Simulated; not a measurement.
## Single-point calculation, with input and output: La₂Ni₂I (part 1 of 2)

La₂Ni₂I (P-6m2, 5 atoms in the cell), computed with DFT PBEsol, scalar-relativistic, plane waves, PAW, spin-polarised.

The structure derives from a Materials Project entry.

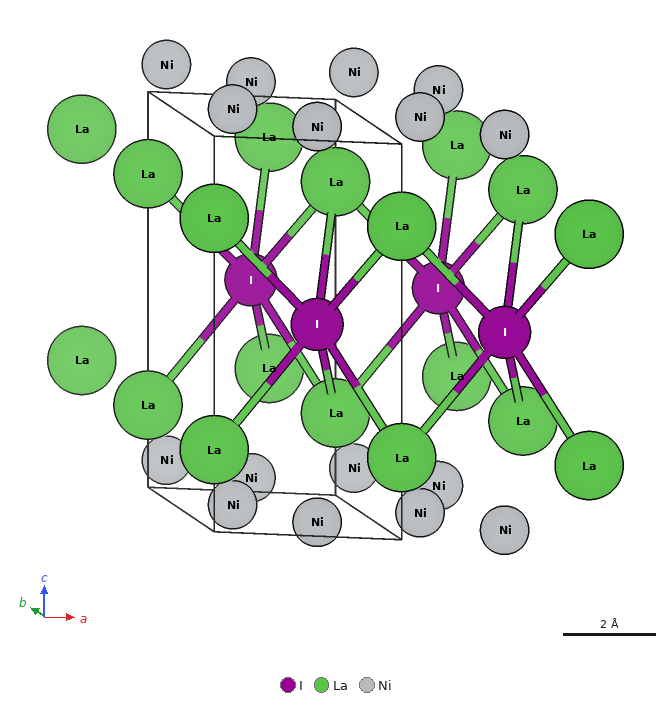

Figure 1. The input geometry (ball-and-stick view of the cell of the calculation, repeated 2 × 2 × 1, seen slightly off an axis). An atom can appear more than once, as a periodic image.

The input
```yaml
crystal:
  lattice:
    - [4.13591957, 0.0, 0.0]
    - [-2.06795979, 3.58181142, 0.0]
    - [0.0, 0.0, 8.88835189]
  atoms:
    - { symbol: I, position: [0.6666666667, 0.3333333333, 0.5] }
    - { symbol: La, position: [0.0, 0.0, 0.20769344] }
    - { symbol: La, position: [0.0, 0.0, 0.79230656] }
    - { symbol: Ni, position: [0.3333333333, 0.6666666667, 0.0], spin: 2.0 }
    - { symbol: Ni, position: [0.6666666667, 0.3333333333, 0.0], spin: 2.0 }
basis:
  ecutwfc: 420
kpoints:
  mp_grid: { grid: [6, 6, 2] }
hamiltonian:
  xc: pbesol
scf:
  occupations: { method: gaussian, width: 0.1 }
  lower_state_search: "off"
output:
  forces: true
  stress: true
  eigenvalues: true
  populations: true
magnetization:
  spin_polarized: true
```

Launch command:
```bash
dft run input.yaml --threads 8 --pin off --max-ram 14336MiB --backend cpu --events-out ev --progress --plain --runs-dir out
```

The program's output
```
La: projections on atomic orbitals take those of the free atom [Kr 4d10] 4f0 5s2 5p6 5d1 6s2, of charge +0.00 (hamiltonian.pseudopotentials.projection_atoms); the dataset's partial waves leave at most 1.9e-5 of an orbital's norm unspanned inside its sphere
Engine: dft, aarch64-unknown-linux-gnu
Pseudopotentials: kind: paw
Pseudopotential: I, paw, valence charge 17, recommended cutoff 420 eV (normal), I.paw
Pseudopotential: La, paw, valence charge 11, recommended cutoff 420 eV (normal), La.paw
Pseudopotential: Ni, paw, valence charge 18, recommended cutoff 420 eV (normal), Ni.paw
Functional definition: PBEsol
  exchange = pbesol_x
  correlation = pbesol_c
Crystal: 5 atoms, lattice volume = 131.673 Å³
Basis set: ecut = 420 eV, 2537 PW (Γ), exchange–correlation on 60×60×120 points (8 copies of the dense FFT grid, shifted against one another)
Bands: 48, of which v1, the nominal top of the filled ones, is band 38 counted from 1 (37 counted from 0)
Symmetry: 12 space group operations
Space group: P-6m2 (ITA 187), of the structure as read, at distance tolerance 5.1e-5 Å
Magnetic group: BNS 187.209 (UNI 1439), of the structure as read, at distance tolerance 5.1e-5 Å
k-points: 14 of 72 (time reversal used)
Non-local potential: I, projectors of the file, l = 0: 2, l = 1: 2, l = 2: 2, l = 3: 2
Non-local potential: La, projectors of the file, l = 0: 3, l = 1: 2, l = 2: 2, l = 3: 3
Non-local potential: Ni, projectors of the file, l = 0: 3, l = 1: 2, l = 2: 3, l = 3: 1
PAW form: soft (Blöchl's): semilocal exchange-correlation on the pseudo side does not see the compensation charge
PAW frozen core: I, regenerated for the run's functional, and the local potential with it (the file was generated under x = pbe(κ = 0.804, μ = 0.2195149727645171), c = pbe(β = 0.06672455060314922))
PAW frozen core: La, regenerated for the run's functional, and the local potential with it (the file was generated under x = pbe(κ = 0.804, μ = 0.2195149727645171), c = pbe(β = 0.06672455060314922))
PAW frozen core: Ni, regenerated for the run's functional, and the local potential with it (the file was generated under x = pbe(κ = 0.804, μ = 0.2195149727645171), c = pbe(β = 0.06672455060314922))
PAW one-centre angular grid: I, 590 points (default); XC on 64 Gauss nodes
PAW one-centre angular grid: La, 590 points (default); XC on 64 Gauss nodes
PAW one-centre angular grid: Ni, 590 points (default); XC on 64 Gauss nodes
Initial density: superposition of atomic densities (chi_scale 0.1, normalization cell, long waves kept (reshape's long-wave potential 0.64 eV rms))
Starting moments: Σ|m| = 4 μB on 2 of 5 sites
Initial wavefunctions: pseudopotential atomic-orbital guess
Functional: x = pbesol(κ = 0.804, μ = 0.12345679012345678), c = pbesol(β = 0.046)
```

Time and hardware: the PBEsol single point behind this (5 atoms in its input) took 8.1 s on 8 threads of Arm Neoverse V1, with a peak memory of 0.67 GiB. The host was shared, so the time is rough. The program was a development build.
